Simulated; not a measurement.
# Which axis? Three views of MnI₂

MnI₂, trigonal, space group P3̄m1 (No. 164); a = 4.158 Å and c = 7.142 Å. Cell and atoms were relaxed with r²SCAN.

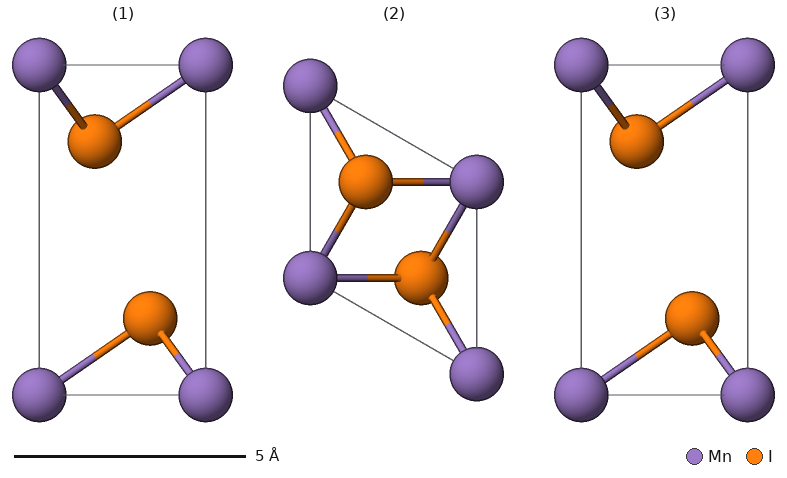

**Which panel looks down c?** Panel (2). Down c the outline of a hexagonal cell is a rhombus with angles of 60° and 120°, 4.16 Å on a side. The other two show rectangles of 3.60 by 7.14 Å, since a and b make an angle of 120° and so one of them is seen foreshortened.

Atoms that lie behind one another merge in such a view: the 10 balls drawn show at 6 places down a, 6 places down b and 6 places down c.

The run says nothing on whether this crystal structure is the stable one.

Run time: 97 s on 1 thread of Arm Neoverse V2, shared host (cell relaxation, r2SCAN, spin-polarised, MnI2, 3 atoms, k-mesh 7×7×4, cutoff 500 eV).
